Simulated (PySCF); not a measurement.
# Oxazole (C₃H₃NO): NMR shifts and electronic excitations in gas and solvents

Aim: compute the NMR shifts and electronic excitations of Oxazole (C₃H₃NO) (`c1cocn1`), and see what a dielectric continuum does where one was used.

Programs: PySCF 2.14.0, with density-fitted response routines of our own. Each step states its level of theory. These are calculated values for one molecule, in the gas phase or a continuum, unless marked as measured. Atoms count from 0, in the outputs and in this text.

**Measured values to compare with.**

From NIST CCCBDB Release 22 (SRD 101), experimental dipoles, for the gas: dipole moment 1.503 D.

The results are compared with them further down.

## Step 1: Starting geometry

8 atoms, charge 0, multiplicity 1; geometry from: GFN2-xTB. The atoms were then displaced at random by about 0.01 Å, so the start is not that level's minimum.

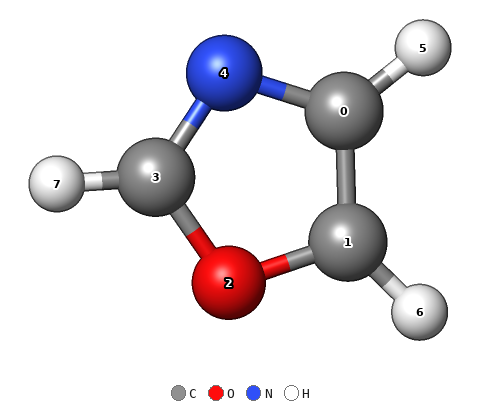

The starting geometry (carbon grey, oxygen red, nitrogen blue, hydrogen white), atoms numbered.

## Step 2: Geometry optimisation at PBE0-D3(BJ)/def2-TZVP

What the job is given:

```
{"job": {"xc": "PBE0", "basis": "def2-TZVP", "d3": "d3bj", "grid": 2, "shake": 0.01, "kind": "geom"}, "charge": 0, "multiplicity": 1}
C     -0.812770    -0.556780     0.248830
C     -0.670560     0.739980    -0.194710
O      0.636680     0.946550    -0.382150
C      1.261070    -0.209660    -0.041370
N      0.390970    -1.129660     0.325270
H     -1.732240    -1.055050     0.494160
H     -1.326370     1.549250    -0.401250
H      2.308350    -0.303770    -0.101240
```

Started as:

```sh
> OMP_NUM_THREADS=1 python probes_run.py task.json out
```

One launch serves the whole session: the jobs run in the order shown.

Output:

```text
step   0  E = -245.89005044  max force = 0.058731
step   1  E = -245.88290016  max force = 0.031868
step   2  E = -245.88939350  max force = 0.021365
step   3  E = -245.89222686  max force = 0.025077
step   4  E = -245.89346815  max force = 0.010165
step   5  E = -245.89442220  max force = 0.006897
step   6  E = -245.89439485  max force = 0.005078
step   7  E = -245.89465108  max force = 0.001515
step   8  E = -245.89467085  max force = 0.000682
step   9  E = -245.89467154  max force = 0.000616
step  10  E = -245.89467411  max force = 0.000112
optimisation converged
```

Run time: 84 s. Hardware: 1 thread of AMD EPYC 7R43, shared host; peak memory 0.73 GiB.

Along the way: (the energy doesn't fall at every step)

```csv
step,energy from step 0 (eV),largest force component (eV/Å)
0,0.0000,3.0201
1,0.1946,1.6387
2,0.0179,1.0986
3,-0.0592,1.2895
4,-0.0930,0.5227
5,-0.1190,0.3547
6,-0.1182,0.2611
7,-0.1252,0.0779
8,-0.1257,0.0351
9,-0.1257,0.0317
10,-0.1258,0.0058
```

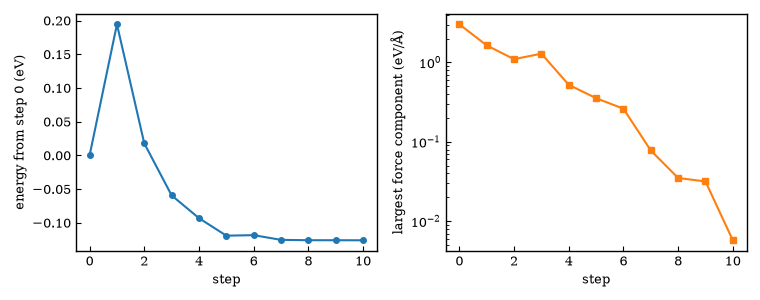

Energy and force, step by step.

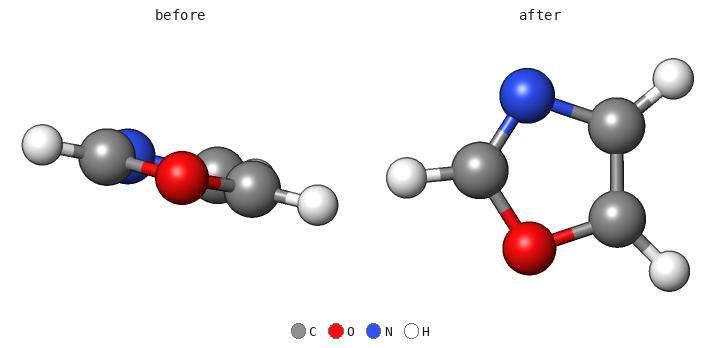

The geometry before (left) and after (right).

Distances of close pairs at the start and the end, largest changes first:

```csv
bond,before (Å),after (Å),change (Å)
C0–N4,1.335,1.382,+0.047
C3–N4,1.318,1.286,-0.033
C0–C1,1.378,1.349,-0.029
C3–H7,1.053,1.079,+0.026
C1–O2,1.337,1.359,+0.022
C1–H6,1.062,1.076,+0.014
O2–C3,1.358,1.345,-0.013
C0–H5,1.074,1.078,+0.004
```

The final coordinates are the input of the step that follows.

```csv
at the end point,value
point group (found at 0.08 Å tolerance),Cs
"rotational constants (GHz, main isotopes)","10.196, 9.804, 4.998"
dipole moment (D),1.57
```

## Step 3: Nuclear shieldings: PBE0/pcSseg-2

What the job is given:

```
{"job": {"kind": "nmr", "xc": "PBE0", "basis": "pcSseg-2"}, "charge": 0, "multiplicity": 1}
C     -0.514226     0.398119     0.778320
C     -0.844486     0.200788    -0.514136
O      0.221992    -0.369596    -1.133827
C      1.148272    -0.485138    -0.165841
N      0.776924    -0.050297     0.985576
H     -1.104694     0.827345     1.571296
H     -1.716550     0.387637    -1.116057
H      2.094103    -0.923053    -0.443775
```

With the program's defaults for keys left out, this is: GIAO PBE0/pcSseg-2 NMR shielding, non-relativistic, gas phase.

Output:

```text
coarse grid: 7272 points
cycle   1  E = -245.8471748700  dE =  1.032e+00  |g| = 4.530e-01  |ddm| = 2.073e+00
cycle   2  E = -245.8112659543  dE =  3.591e-02  |g| = 6.377e-01  |ddm| = 5.818e-01
cycle   3  E = -245.8881284117  dE = -7.686e-02  |g| = 5.871e-02  |ddm| = 3.395e-01
cycle   4  E = -245.8886364267  dE = -5.080e-04  |g| = 2.981e-02  |ddm| = 4.515e-02
cycle   5  E = -245.8887817736  dE = -1.453e-04  |g| = 1.331e-02  |ddm| = 2.051e-02
cycle   6  E = -245.8888138827  dE = -3.211e-05  |g| = 3.624e-03  |ddm| = 8.419e-03
cycle   7  E = -245.8888167629  dE = -2.880e-06  |g| = 7.901e-04  |ddm| = 2.650e-03
final grid: 71944 points
cycle   8  E = -245.8895081833  dE = -6.386e-05  |g| = 9.015e-03  |ddm| = 3.149e-02
cycle   9  E = -245.8894755937  dE =  3.259e-05  |g| = 1.587e-02  |ddm| = 1.209e-02
cycle  10  E = -245.8895228302  dE = -4.724e-05  |g| = 1.959e-03  |ddm| = 8.032e-03
cycle  11  E = -245.8895236918  dE = -8.616e-07  |g| = 3.981e-04  |ddm| = 1.347e-03
cycle  12  E = -245.8895237168  dE = -2.506e-08  |g| = 1.697e-04  |ddm| = 2.741e-04
cycle  13  E = -245.8895237228  dE = -5.997e-09  |g| = 2.742e-05  |ddm| = 1.148e-04
cycle  14  E = -245.8895237230  dE = -1.317e-10  |g| = 5.692e-06  |ddm| = 1.474e-05
converged SCF energy = -245.8895237230

GIAO shielding tensors (ppm)
atom      isotropic    diamagn.    paramagn.     s11        s22        s33       span
  0 C       48.330     255.356    -207.026    -40.360     55.951    129.398    169.758
  1 C       38.502     255.987    -217.484    -48.820     48.928    115.398    164.218
  2 O        3.900     391.274    -387.374   -146.616    -55.672    213.989    360.605
  3 C       25.974     255.175    -229.201    -54.105     43.643     88.382    142.487
  4 N      -34.268     321.705    -355.973   -240.211   -101.521    238.928    479.138
  5 H       24.106      31.444      -7.339     22.116     23.875     26.327      4.211
  6 H       23.706      31.253      -7.547     21.864     23.612     25.642      3.778
  7 H       23.670      29.866      -6.196     20.171     24.838     26.001      5.830
```

Wall time 15 s (1 thread of AMD EPYC 7R43, shared host); peak memory 1 GiB.

The references, computed at this level on geometries of the same kind, shield at (ppm): ¹H TMS 31.52, ¹³C TMS 186.0, ¹⁵N NH3 263.8, ¹⁷O H2O 329.5. Their shielding less the atom's gives the shift. The references are single molecules in the gas phase, so shifts against H2O, NH3, PH3, H3PO4 or CFCl3 are not on the usual liquid scales and can be off by tens of ppm.

```csv
atoms,environment,σ (ppm),δ (ppm)
C3,aromatic CH between two ring heteroatoms,26.0,160.1
C1,aromatic CH next to the ring oxygen,38.5,147.5
C0,aromatic CH next to a ring nitrogen,48.3,137.7
H7,hydrogen on an aromatic CH between two ring heteroatoms,23.67,7.85
H6,hydrogen on an aromatic CH next to the ring oxygen,23.71,7.82
H5,hydrogen on an aromatic CH next to a ring nitrogen,24.11,7.42
O2,aromatic ring oxygen,3.9,325.6
N4,pyridine-type nitrogen of an azole,-34.3,298.0
```

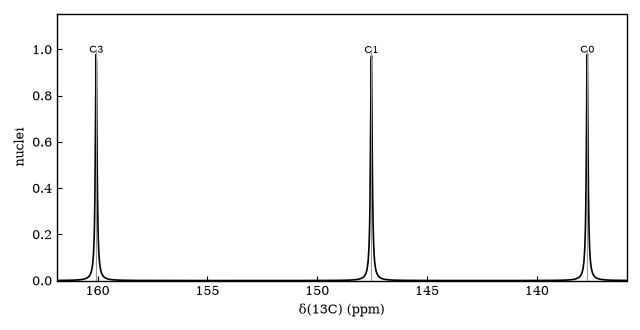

¹³C lines at the computed shifts, without couplings. Lines are broadened to a width of 0.09 ppm (Lorentzian).

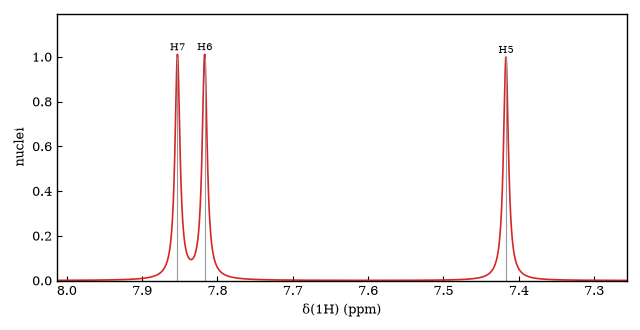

¹H lines at the computed shifts, without couplings. Lines are broadened to a width of 0.01 ppm (Lorentzian).

Charges from the same density, by scheme (e):

```csv
atoms,Mulliken,IAO,Hirshfeld,ESP fit
C0,0.01,-0.11,-0.04,0.16
C1,0.15,-0.02,0.00,-0.23
O2,-0.32,-0.25,-0.07,-0.18
C3,0.31,0.15,0.08,0.39
N4,-0.31,-0.32,-0.20,-0.54
```

Mulliken charges:

```csv
atom,value (e)
C0,0.01
C1,0.15
O2,-0.32
C3,0.31
N4,-0.31
H5,0.03
H6,0.06
H7,0.07
```

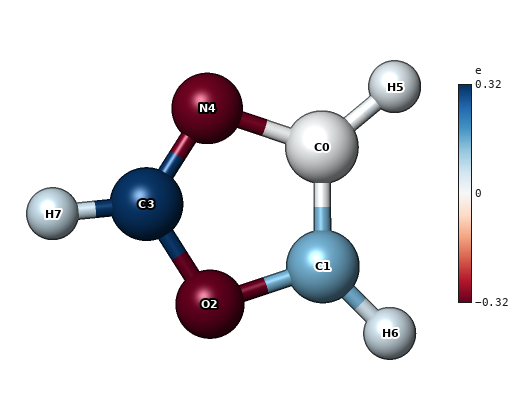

Mulliken charges, as colours on the atoms.

Mayer bond orders: C0–C1 1.66, C1–O2 1.07, O2–C3 1.12, C3–N4 1.76, N4–C0 1.29.

Ring of atoms C0, C1, O2, C3, N4: NICS(0) -11.6, NICS(1) -9.8, NICS(1)zz -29.4 ppm (means of both faces).

## Step 4: Nuclear shieldings: KT3/pcSseg-2

Settings changed since step 3:

```diff
@@ -1,2 +1,2 @@
-{"job": {"kind": "nmr", "xc": "PBE0", "basis": "pcSseg-2"}, "charge": 0, "multiplicity": 1}
+{"job": {"kind": "nmr", "xc": "KT3", "basis": "pcSseg-2", "pop": false}, "charge": 0, "multiplicity": 1}
 C     -0.514226     0.398119     0.778320
```

Level: GIAO KT3/pcSseg-2 NMR shielding, non-relativistic, gas phase.

Output:

```text
coarse grid: 7272 points
cycle   1  E = -249.7903716632  dE =  8.949e-01  |g| = 5.747e-01  |ddm| = 2.102e+00
cycle   2  E = -249.6401523778  dE =  1.502e-01  |g| = 1.026e+00  |ddm| = 1.086e+00
cycle   3  E = -249.8554514290  dE = -2.153e-01  |g| = 1.096e-01  |ddm| = 7.417e-01
cycle   4  E = -249.8575633720  dE = -2.112e-03  |g| = 4.829e-02  |ddm| = 1.037e-01
cycle   5  E = -249.8579976779  dE = -4.343e-04  |g| = 2.463e-02  |ddm| = 4.719e-02
cycle   6  E = -249.8581245540  dE = -1.269e-04  |g| = 1.062e-02  |ddm| = 2.073e-02
cycle   7  E = -249.8581479938  dE = -2.344e-05  |g| = 2.675e-03  |ddm| = 6.378e-03
cycle   8  E = -249.8581495823  dE = -1.588e-06  |g| = 6.538e-04  |ddm| = 1.881e-03
final grid: 71944 points
cycle   9  E = -249.8695287341  dE = -3.468e-04  |g| = 1.127e-02  |ddm| = 1.447e-01
cycle  10  E = -249.8694264723  dE =  1.023e-04  |g| = 2.567e-02  |ddm| = 1.558e-02
cycle  11  E = -249.8695469813  dE = -1.205e-04  |g| = 3.470e-03  |ddm| = 1.274e-02
cycle  12  E = -249.8695494174  dE = -2.436e-06  |g| = 1.576e-03  |ddm| = 3.360e-03
cycle  13  E = -249.8695499967  dE = -5.793e-07  |g| = 2.326e-04  |ddm| = 9.840e-04
cycle  14  E = -249.8695500077  dE = -1.098e-08  |g| = 1.085e-04  |ddm| = 2.459e-04
cycle  15  E = -249.8695500104  dE = -2.706e-09  |g| = 3.399e-05  |ddm| = 8.575e-05
cycle  16  E = -249.8695500107  dE = -2.905e-10  |g| = 7.651e-06  |ddm| = 2.815e-05
converged SCF energy = -249.8695500107

GIAO shielding tensors (ppm)
atom      isotropic    diamagn.    paramagn.     s11        s22        s33       span
  0 C       56.601     256.947    -200.346    -21.487     64.093    127.197    148.683
  1 C       46.941     257.723    -210.782    -30.532     55.664    115.691    146.223
  2 O       10.507     391.592    -381.085   -128.719    -43.837    204.078    332.797
  3 C       35.291     256.177    -220.886    -34.674     53.319     87.227    121.901
  4 N      -15.718     321.731    -337.449   -198.973    -79.278    231.097    430.069
  5 H       24.338      31.009      -6.671     22.473     24.330     26.210      3.738
  6 H       23.840      30.988      -7.148     22.262     23.866     25.393      3.130
  7 H       23.788      29.795      -6.007     20.474     24.730     26.159      5.685
```

Run time: 26 s. Hardware: 1 thread of AMD EPYC 7R43, shared host; peak memory 0.93 GiB.

In short: δ C3 147.9, C1 136.3, C0 126.6, O2 314.8, H7 7.84, H6 7.79 ppm.

## Step 5: NMR shieldings: wB97X-D/pcSseg-2

Settings changed since step 4:

```diff
@@ -1,2 +1,2 @@
-{"job": {"kind": "nmr", "xc": "KT3", "basis": "pcSseg-2", "pop": false}, "charge": 0, "multiplicity": 1}
+{"job": {"kind": "nmr", "xc": "wB97X-D", "basis": "pcSseg-2", "pop": false}, "charge": 0, "multiplicity": 1}
 C     -0.514226     0.398119     0.778320
```

With the program's defaults for keys left out, this is: GIAO wB97X-D/pcSseg-2 NMR shielding, non-relativistic, gas phase.

Output:

```text
coarse grid: 7272 points
cycle   1  E = -246.0204252944  dE =  1.189e+00  |g| = 5.307e-01  |ddm| = 2.071e+00
cycle   2  E = -246.0234193783  dE = -2.994e-03  |g| = 5.739e-01  |ddm| = 5.006e-01
cycle   3  E = -246.0796062314  dE = -5.619e-02  |g| = 3.869e-02  |ddm| = 2.572e-01
cycle   4  E = -246.0799654681  dE = -3.592e-04  |g| = 1.207e-02  |ddm| = 4.426e-02
cycle   5  E = -246.0800040477  dE = -3.858e-05  |g| = 5.901e-03  |ddm| = 2.094e-02
cycle   6  E = -246.0800118467  dE = -7.799e-06  |g| = 2.145e-03  |ddm| = 6.014e-03
final grid: 71944 points
cycle   7  E = -246.0818685833  dE = -1.521e-04  |g| = 7.205e-03  |ddm| = 4.282e-02
cycle   8  E = -246.0818633486  dE =  5.235e-06  |g| = 9.240e-03  |ddm| = 8.684e-03
cycle   9  E = -246.0818794259  dE = -1.608e-05  |g| = 9.752e-04  |ddm| = 4.492e-03
cycle  10  E = -246.0818795922  dE = -1.662e-07  |g| = 4.415e-04  |ddm| = 8.304e-04
cycle  11  E = -246.0818796327  dE = -4.056e-08  |g| = 1.084e-04  |ddm| = 3.140e-04
cycle  12  E = -246.0818796355  dE = -2.814e-09  |g| = 3.336e-05  |ddm| = 8.578e-05
cycle  13  E = -246.0818796360  dE = -4.618e-10  |g| = 7.123e-06  |ddm| = 5.506e-05
converged SCF energy = -246.0818796360

GIAO shielding tensors (ppm)
atom      isotropic    diamagn.    paramagn.     s11        s22        s33       span
  0 C       46.980     254.512    -207.532    -44.429     55.774    129.593    174.022
  1 C       36.968     255.126    -218.158    -52.696     48.885    114.716    167.411
  2 O        7.031     390.972    -383.941   -144.039    -51.623    216.756    360.795
  3 C       24.270     254.633    -230.363    -58.131     42.577     88.364    146.495
  4 N      -36.400     320.729    -357.129   -243.492   -105.264    239.557    483.049
  5 H       24.206      31.344      -7.137     22.228     23.922     26.468      4.240
  6 H       23.823      31.149      -7.325     21.935     23.727     25.808      3.873
  7 H       23.791      29.722      -5.931     20.276     25.016     26.081      5.806
```

It took 18 s on 1 thread of AMD EPYC 7R43, shared host; peak memory 1.1 GiB.

Key values: δ C3 162.0, C1 149.3, C0 139.3, O2 321.2, H7 7.84, H6 7.81 ppm.

## Step 6: Shielding tensors: B97-2/pcSseg-2

Settings changed since step 5:

```diff
@@ -1,2 +1,2 @@
-{"job": {"kind": "nmr", "xc": "wB97X-D", "basis": "pcSseg-2", "pop": false}, "charge": 0, "multiplicity": 1}
+{"job": {"kind": "nmr", "xc": "B97-2", "basis": "pcSseg-2", "pop": false}, "charge": 0, "multiplicity": 1}
 C     -0.514226     0.398119     0.778320
```

With the program's defaults for keys left out, this is: GIAO B97-2/pcSseg-2 NMR shielding, non-relativistic, gas phase.

Output:

```text
coarse grid: 7272 points
cycle   1  E = -246.0307172343  dE =  1.005e+00  |g| = 4.805e-01  |ddm| = 2.076e+00
cycle   2  E = -245.9833761050  dE =  4.734e-02  |g| = 6.979e-01  |ddm| = 6.233e-01
cycle   3  E = -246.0761377961  dE = -9.276e-02  |g| = 6.003e-02  |ddm| = 3.728e-01
cycle   4  E = -246.0767276321  dE = -5.898e-04  |g| = 2.584e-02  |ddm| = 4.652e-02
cycle   5  E = -246.0768324704  dE = -1.048e-04  |g| = 1.346e-02  |ddm| = 1.915e-02
cycle   6  E = -246.0768646584  dE = -3.219e-05  |g| = 4.188e-03  |ddm| = 8.311e-03
cycle   7  E = -246.0768684063  dE = -3.748e-06  |g| = 8.769e-04  |ddm| = 2.926e-03
final grid: 71944 points
cycle   8  E = -246.0780317989  dE = -8.402e-05  |g| = 3.589e-03  |ddm| = 4.332e-02
cycle   9  E = -246.0780262798  dE =  5.519e-06  |g| = 6.306e-03  |ddm| = 4.883e-03
cycle  10  E = -246.0780340544  dE = -7.775e-06  |g| = 7.828e-04  |ddm| = 3.359e-03
cycle  11  E = -246.0780341454  dE = -9.101e-08  |g| = 4.758e-04  |ddm| = 6.718e-04
cycle  12  E = -246.0780341912  dE = -4.584e-08  |g| = 8.648e-05  |ddm| = 2.592e-04
cycle  13  E = -246.0780341929  dE = -1.656e-09  |g| = 1.783e-05  |ddm| = 6.641e-05
cycle  14  E = -246.0780341929  dE = -5.946e-11  |g| = 5.801e-06  |ddm| = 1.266e-05
converged SCF energy = -246.0780341929

GIAO shielding tensors (ppm)
atom      isotropic    diamagn.    paramagn.     s11        s22        s33       span
  0 C       50.262     255.666    -205.405    -35.986     57.668    129.103    165.088
  1 C       40.668     256.283    -215.615    -44.269     50.925    115.349    159.618
  2 O        8.176     391.832    -383.656   -139.155    -49.645    213.327    352.481
  3 C       28.189     255.595    -227.406    -50.233     46.273     88.526    138.759
  4 N      -29.472     322.027    -351.499   -230.200    -95.667    237.452    467.652
  5 H       24.265      31.550      -7.285     22.305     24.068     26.422      4.118
  6 H       23.854      31.374      -7.520     22.043     23.801     25.719      3.676
  7 H       23.798      29.892      -6.095     20.348     24.923     26.122      5.774
```

Wall time 14 s (1 thread of AMD EPYC 7R43, shared host); peak memory 1 GiB.

In short: δ C3 157.2, C1 144.7, C0 135.1, O2 319.5, H7 7.84, H6 7.78 ppm.

## Step 7: Shielding tensors: WP04/pcSseg-2 in chloroform

Settings changed since step 6:

```diff
@@ -1,2 +1,2 @@
-{"job": {"kind": "nmr", "xc": "B97-2", "basis": "pcSseg-2", "pop": false}, "charge": 0, "multiplicity": 1}
+{"job": {"kind": "nmr", "xc": "WP04", "basis": "pcSseg-2", "pop": false, "solvent": "chloroform"}, "charge": 0, "multiplicity": 1}
 C     -0.514226     0.398119     0.778320
```

Method: GIAO WP04/pcSseg-2 NMR shielding, non-relativistic, IEF-PCM chloroform.

Output:

```text
coarse grid: 7272 points
cycle   1  E = -251.4680333825  dE =  9.451e-01  |g| = 7.649e-01  |ddm| = 1.991e+00
cycle   2  E = -251.2983007234  dE =  1.697e-01  |g| = 1.213e+00  |ddm| = 9.856e-01
cycle   3  E = -251.5718446046  dE = -2.735e-01  |g| = 1.375e-01  |ddm| = 6.235e-01
cycle   4  E = -251.5749519987  dE = -3.107e-03  |g| = 6.032e-02  |ddm| = 1.085e-01
cycle   5  E = -251.5755904000  dE = -6.384e-04  |g| = 2.862e-02  |ddm| = 4.542e-02
cycle   6  E = -251.5757622941  dE = -1.719e-04  |g| = 7.188e-03  |ddm| = 1.809e-02
cycle   7  E = -251.5757721516  dE = -9.858e-06  |g| = 1.529e-03  |ddm| = 3.633e-03
final grid: 71944 points
cycle   8  E = -251.5828729996  dE = -1.197e-04  |g| = 6.997e-03  |ddm| = 4.480e-02
cycle   9  E = -251.5828565633  dE =  1.644e-05  |g| = 1.132e-02  |ddm| = 1.051e-02
cycle  10  E = -251.5828822153  dE = -2.565e-05  |g| = 2.358e-03  |ddm| = 6.504e-03
cycle  11  E = -251.5828833156  dE = -1.100e-06  |g| = 5.902e-04  |ddm| = 1.494e-03
cycle  12  E = -251.5828833630  dE = -4.741e-08  |g| = 3.341e-04  |ddm| = 4.093e-04
cycle  13  E = -251.5828833860  dE = -2.304e-08  |g| = 5.078e-05  |ddm| = 1.984e-04
cycle  14  E = -251.5828833865  dE = -4.686e-10  |g| = 1.368e-05  |ddm| = 2.972e-05
converged SCF energy = -251.5828833865

GIAO shielding tensors (ppm)
atom      isotropic    diamagn.    paramagn.     s11        s22        s33       span
  0 C       35.559     255.177    -219.618    -52.348     41.490    117.536    169.883
  1 C       23.689     255.664    -231.975    -63.017     32.070    102.015    165.031
  2 O       -1.658     392.782    -394.440   -147.466    -57.807    200.298    347.764
  3 C       11.510     254.493    -242.983    -69.717     27.665     76.582    146.299
  4 N      -41.387     321.953    -363.340   -235.486   -111.888    223.215    458.701
  5 H       24.525      30.792      -6.267     22.551     24.389     26.637      4.086
  6 H       23.999      30.563      -6.564     22.059     23.930     26.009      3.949
  7 H       23.905      29.397      -5.492     20.527     25.076     26.113      5.586
```

Wall time 14 s (1 thread of AMD EPYC 7R43, shared host); peak memory 1.1 GiB.

In short: δ C3 163.6, C1 151.4, C0 139.5, O2 325.1, H7 7.96, H6 7.87 ppm.

## Step 8: Nuclear shieldings: wB97X-D/pcSseg-2 in chloroform

Settings changed since step 7:

```diff
@@ -1,2 +1,2 @@
-{"job": {"kind": "nmr", "xc": "WP04", "basis": "pcSseg-2", "pop": false, "solvent": "chloroform"}, "charge": 0, "multiplicity": 1}
+{"job": {"kind": "nmr", "xc": "wB97X-D", "basis": "pcSseg-2", "pop": false, "solvent": "chloroform"}, "charge": 0, "multiplicity": 1}
 C     -0.514226     0.398119     0.778320
```

Method: GIAO wB97X-D/pcSseg-2 NMR shielding, non-relativistic, IEF-PCM chloroform.

Output:

```text
coarse grid: 7272 points
cycle   1  E = -246.0290832660  dE =  1.181e+00  |g| = 5.202e-01  |ddm| = 2.070e+00
cycle   2  E = -246.0338252211  dE = -4.742e-03  |g| = 5.551e-01  |ddm| = 4.572e-01
cycle   3  E = -246.0854437186  dE = -5.162e-02  |g| = 4.102e-02  |ddm| = 2.366e-01
cycle   4  E = -246.0857990685  dE = -3.553e-04  |g| = 1.915e-02  |ddm| = 5.281e-02
cycle   5  E = -246.0858570062  dE = -5.794e-05  |g| = 1.249e-02  |ddm| = 2.449e-02
cycle   6  E = -246.0858895934  dE = -3.259e-05  |g| = 1.581e-03  |ddm| = 1.125e-02
cycle   7  E = -246.0858907323  dE = -1.139e-06  |g| = 8.691e-04  |ddm| = 5.370e-03
final grid: 71944 points
cycle   8  E = -246.0876873964  dE = -1.536e-04  |g| = 4.855e-03  |ddm| = 4.377e-02
cycle   9  E = -246.0876885018  dE = -1.105e-06  |g| = 4.656e-03  |ddm| = 5.759e-03
cycle  10  E = -246.0876925378  dE = -4.036e-06  |g| = 8.856e-04  |ddm| = 2.553e-03
cycle  11  E = -246.0876926715  dE = -1.336e-07  |g| = 4.312e-04  |ddm| = 6.836e-04
cycle  12  E = -246.0876927075  dE = -3.607e-08  |g| = 9.302e-05  |ddm| = 2.597e-04
cycle  13  E = -246.0876927094  dE = -1.891e-09  |g| = 2.994e-05  |ddm| = 7.383e-05
cycle  14  E = -246.0876927098  dE = -3.245e-10  |g| = 5.863e-06  |ddm| = 4.715e-05
converged SCF energy = -246.0876927098

GIAO shielding tensors (ppm)
atom      isotropic    diamagn.    paramagn.     s11        s22        s33       span
  0 C       47.747     254.855    -207.108    -43.401     56.309    130.333    173.735
  1 C       35.241     254.900    -219.659    -54.881     45.803    114.800    169.681
  2 O        7.268     390.888    -383.621   -144.810    -53.588    220.202    365.012
  3 C       22.397     254.524    -232.128    -58.635     36.544     89.281    147.917
  4 N      -26.224     322.424    -348.648   -220.253    -98.847    240.427    460.680
  5 H       24.085      31.046      -6.960     21.955     24.060     26.241      4.285
  6 H       23.538      30.609      -7.071     21.472     23.635     25.507      4.034
  7 H       23.556      29.189      -5.633     19.875     24.940     25.853      5.978
```

Wall time 17 s (1 thread of AMD EPYC 7R43, shared host); peak memory 1.1 GiB.

Key values: δ C3 164.7, C1 151.9, C0 139.4, O2 327.9, H6 8.08, H7 8.06 ppm.

[end of part 1 of 2]
